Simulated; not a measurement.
Input file:

```
crystal:
  lattice:
    - [6.8493254147, 0.0, 0.0]
    - [0.0, 5.9543902343, 0.0]
    - [0.0, 0.0, 11.0506709697]
  atoms:
    - { symbol: Mg, position: [0.0, 0.640318495, 0.6295185503] }
    - { symbol: Mg, position: [0.5, 0.359681505, 0.1295185503] }
    - { symbol: H, position: [0.0, 0.7534421457, 0.2228808666] }
    - { symbol: H, position: [0.5, 0.2465578543, 0.7228808666] }
    - { symbol: H, position: [0.0, 0.6174619326, 0.3629739902] }
    - { symbol: H, position: [0.5, 0.3825380674, 0.8629739902] }
    - { symbol: H, position: [0.8763710197, 0.5005870944, 0.2479341551] }
    - { symbol: H, position: [0.6236289803, 0.4994129056, 0.7479341551] }
    - { symbol: H, position: [0.1236289803, 0.5005870944, 0.2479341551] }
    - { symbol: H, position: [0.3763710197, 0.4994129056, 0.7479341551] }
    - { symbol: H, position: [0.0, 0.2820270632, 0.7961375106] }
    - { symbol: H, position: [0.5, 0.7179729368, 0.2961375106] }
    - { symbol: H, position: [0.0, 0.1850140436, 0.6595557715] }
    - { symbol: H, position: [0.5, 0.8149859564, 0.1595557715] }
    - { symbol: H, position: [0.8796901784, 1.0279422581, 0.5119424393] }
    - { symbol: H, position: [0.6203098216, -0.0279422581, 0.0119424393] }
    - { symbol: H, position: [0.1203098216, 1.0279422581, 0.5119424393] }
    - { symbol: H, position: [0.3796901784, -0.0279422581, 0.0119424393] }
    - { symbol: H, position: [0.7948860561, 0.7992631207, 0.8246689179] }
    - { symbol: H, position: [0.7051139439, 0.2007368793, 0.3246689179] }
    - { symbol: H, position: [0.2051139439, 0.7992631207, 0.8246689179] }
    - { symbol: H, position: [0.2948860561, 0.2007368793, 0.3246689179] }
    - { symbol: H, position: [0.6748067995, 0.8480925089, 0.699454685] }
    - { symbol: H, position: [0.8251932005, 0.1519074911, 0.199454685] }
    - { symbol: H, position: [0.3251932005, 0.8480925089, 0.699454685] }
    - { symbol: H, position: [0.1748067995, 0.1519074911, 0.199454685] }
    - { symbol: H, position: [0.7529468489, 0.3857213289, 0.4963178596] }
    - { symbol: H, position: [0.7470531511, 0.6142786711, -0.0036821404] }
    - { symbol: H, position: [0.2470531511, 0.3857213289, 0.4963178596] }
    - { symbol: H, position: [0.2529468489, 0.6142786711, -0.0036821404] }
    - { symbol: H, position: [0.6800661854, 0.6403004055, 0.4813409493] }
    - { symbol: H, position: [0.8199338146, 0.3596995945, 0.9813409493] }
    - { symbol: H, position: [0.3199338146, 0.6403004055, 0.4813409493] }
    - { symbol: H, position: [0.1800661854, 0.3596995945, 0.9813409493] }
    - { symbol: P, position: [0.0, -0.0126897044, 0.0017541126] }
    - { symbol: P, position: [0.5, 1.0126897044, 0.5017541126] }
    - { symbol: "N", position: [0.0, 0.5986641513, 0.269117924] }
    - { symbol: "N", position: [0.5, 0.4013358487, 0.769117924] }
    - { symbol: O, position: [0.0, 0.0092640594, 0.140650643] }
    - { symbol: O, position: [0.5, 0.9907359406, 0.640650643] }
    - { symbol: O, position: [0.0, 0.2217894185, 0.9424449541] }
    - { symbol: O, position: [0.5, 0.7782105815, 0.4424449541] }
    - { symbol: O, position: [0.8144150485, 0.8621052722, 0.9607335158] }
    - { symbol: O, position: [0.6855849515, 0.1378947278, 0.4607335158] }
    - { symbol: O, position: [0.1855849515, 0.8621052722, 0.9607335158] }
    - { symbol: O, position: [0.3144150485, 0.1378947278, 0.4607335158] }
    - { symbol: O, position: [0.0, 0.3268765554, 0.7084810812] }
    - { symbol: O, position: [0.5, 0.6731234446, 0.2084810812] }
    - { symbol: O, position: [0.0, 0.9714797694, 0.5565683045] }
    - { symbol: O, position: [0.5, 0.0285202306, 0.0565683045] }
    - { symbol: O, position: [0.7747057663, 0.7444116204, 0.7382716299] }
    - { symbol: O, position: [0.7252942337, 0.2555883796, 0.2382716299] }
    - { symbol: O, position: [0.2252942337, 0.7444116204, 0.7382716299] }
    - { symbol: O, position: [0.2747057663, 0.2555883796, 0.2382716299] }
    - { symbol: O, position: [0.7975182085, 0.5460500783, 0.5055439938] }
    - { symbol: O, position: [0.7024817915, 0.4539499217, 0.0055439938] }
    - { symbol: O, position: [0.2024817915, 0.5460500783, 0.5055439938] }
    - { symbol: O, position: [0.2975182085, 0.4539499217, 0.0055439938] }
basis:
  ecutwfc: 420
kpoints:
  mp_grid: { grid: [4, 4, 2] }
hamiltonian:
  xc: lda
scf:
  occupations: { method: gaussian, width: 0.02 }
output:
  forces: true
  stress: true
  eigenvalues: true
  write_density: true
  write_potential: true
  elf: true
  volumetric_format: npy
relax:
  adjacent_minimum: "off"
  f_tol: 0.005
  max_steps: 80
  cell: { stress_tol: 0.05 }
```

Run with:

```sh
dft run input.yaml --threads 8 --pin off --max-ram 22528MiB --backend cpu --events-out ev --progress --plain --runs-dir out
```

Below, planes, directions and counts refer to the conventional cell (a = 6.84 Å, b = 5.94 Å, c = 11.02 Å, α = 90.00°, β = 90.00°, γ = 90.00°).

The fields are those of the run's last geometry, not of the input's.

Space group Pmn2₁.

All numbers below come from an electronic-structure code, DFT LDA, scalar-relativistic, plane waves, PAW.

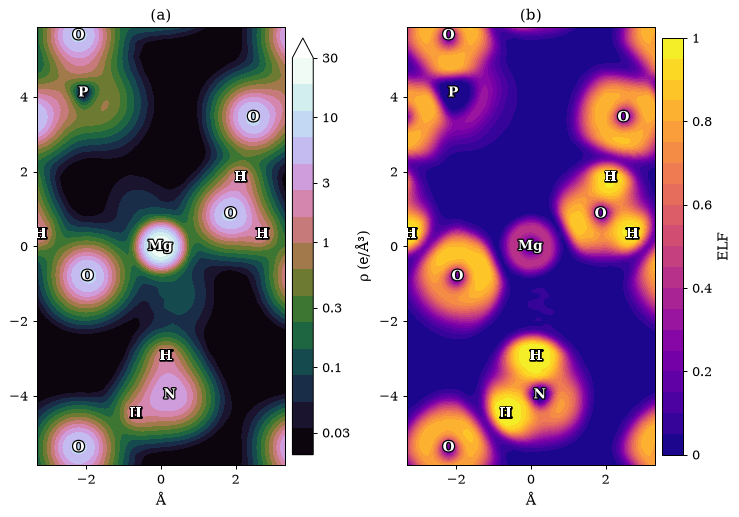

MgPH₁₆NO₁₀. (a) valence pseudo-density; (b) ELF on the (100) plane of the conventional cell.

In a PAW calculation such maps are meaningful between the atoms, not at the nuclei.

### What do the fields say about this system?

- The section cuts through Mg, H, P, N and O sites.
- O–H (1.00 Å): the density is about 3.6 e/Å³ at the midpoint; the ELF climbs to about 0.95 towards the hydrogen, as it does in any bond to H: an ordinary covalent bond to hydrogen.
- N–H (1.05 Å): ρ at the midpoint is about 2.8 e/Å³; the ELF climbs to about 1 towards the hydrogen (an ordinary covalent bond to hydrogen).
- P–O (1.54 Å): the density is about 1.8 e/Å³ at the midpoint; the ELF peaks at about 0.85 between the atoms: a short, strongly polar bond.
- Mg–O (2.12 Å): the density is about 0.31 e/Å³ at the midpoint; the ELF peaks at about 0.90 in the valence shell of O, 0.8 Å from its nucleus, and is about 0.35 at the midpoint: a closed-shell, largely ionic contact.
- Between the atoms the lowest density in this plane is 0.003 e/Å³.
- The ELF also peaks beside O, away from the bonds: lone-pair regions.

The LDA cell relaxation behind this (58 atoms in its input) took 5.1 min of wall time on 8 threads of Arm Neoverse V1, with a peak memory of 3.1 GiB. The host was shared, and the program was a development build.
